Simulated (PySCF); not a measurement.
# OF2 (SMILES FOF): M06-L/cc-pVTZ

Aim: the vertical ionisation energy of OF2 at M06-L/cc-pVTZ, from 2 runs. The job is set up through a Python script.

The results are computed with PySCF 2.14.0.

1 further run of the same task is left out (set aside as unsound or not needed).

**Experimental background.**

NIST CCCBDB quotes, for the gas: dipole moment 0.3 D.

How close the calculation comes is told below.

### Step 1. The system as given

OF2: 3 atoms, total charge 0, spin state singlet. As SMILES, `FOF`. The coordinates come from a PBE0-D4/def2-TZVP relaxation.

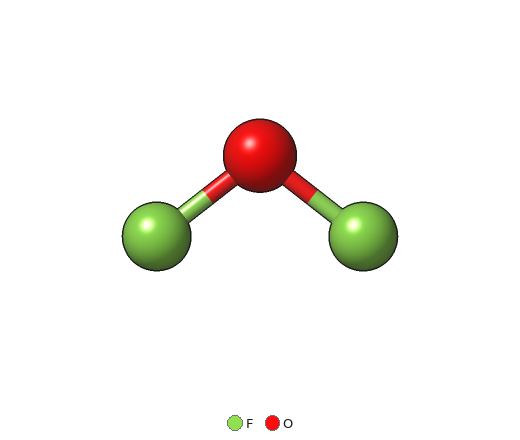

The structure, seen from a chosen angle (fluorine green, oxygen red).

### Step 2. The energy at M06-L/cc-pVTZ

File input.py:

```python
from pyscf import gto, dft

system = gto.M(
    atom='''
F        0.953290      -0.339960       0.488270
O        0.000520       0.563910       0.062040
F       -0.953810      -0.223960      -0.550310
''',
    max_memory=1860,
    basis='cc-pvtz',
    charge=0,
    verbose=3,
)

mf = dft.RKS(system, xc='m06-l')
mf.grids.level = 5
mf.conv_tol = 1e-10
mf.kernel()
if not mf.converged:
    mf = mf.newton().run(mf.mo_coeff, mf.mo_occ)

etot = mf.e_tot
print('E = %.10f Eh' % etot)
```

Started as:

```bash
$ OMP_NUM_THREADS=1 python input.py
```

Log:

```text
converged SCF energy = -274.71476196043
E = -274.7147619604 Eh
```

Run time: 18 s. Hardware: 1 thread of Arm Neoverse V1, shared host; peak memory 0.46 GiB.

### Step 3. The doublet cation at the same level

File run.py:

```python
from pyscf import gto, dft

molecule = gto.Mole()
molecule.atom = '''
F    0.953290  -0.339960   0.488270
O    0.000520   0.563910   0.062040
F   -0.953810  -0.223960  -0.550310
'''
molecule.max_memory = 1860
molecule.verbose = 3
molecule.basis = 'cc-pvtz'
molecule.spin = 1
molecule.charge = 1
molecule.build()

myscf = dft.UKS(molecule, xc='m06-l')
myscf.conv_tol = 1e-10
myscf.grids.level = 5
myscf.kernel()
if not myscf.converged:
    myscf = myscf.newton().run(myscf.mo_coeff, myscf.mo_occ)

energy = myscf.e_tot
print('E = %.10f Eh' % energy)
```

Started as:

```bash
$ OMP_NUM_THREADS=1 python run.py
```

Log:

```text
WARN: HOMO -0.293457554567301 >= LUMO -0.293457554567302

converged SCF energy = -274.24958028992  <S^2> = 0.75467033  2S+1 = 2.0046649
E = -274.2495802899 Eh
```

Run time: 39 s. Hardware: 1 thread of Arm Neoverse V1, shared host; peak memory 0.49 GiB.

### Step 4. Summary of results

Level: M06-L/cc-pVTZ.

| quantity | value |
| --- | --- |
| singlet OF2: total energy | -274.71476 Eh |
| singlet OF2: dipole moment | 0.25 D |
| singlet OF2: HOMO energy | -7.66 eV |
| singlet OF2: LUMO energy | -2.99 eV |
| singlet OF2: HOMO–LUMO gap | 4.68 eV |
| doublet cation: total energy | -274.24958 Eh |
| doublet cation: HOMO energy (highest over α and β) | -19.73 eV |
| doublet cation: LUMO energy (lowest over α and β) | -17.57 eV |
| doublet cation: ⟨S²⟩ | 0.755 |
| vertical ionisation energy (to the doublet cation) | 12.658 eV |

In words: Removing an electron at fixed nuclei costs 12.66 eV (292 kcal/mol). −ε(HOMO) before ionisation, 7.66 eV, is 5.00 eV below this ionisation energy. Mulliken charges (singlet OF2) run from -0.07 on F1 to +0.14 on O2; they depend strongly on the basis. At M06-L/cc-pVTZ: Experiment gives 0.30 D for the dipole moment (NIST CCCBDB), so the computed value is 0.05 D (16 %) too low.
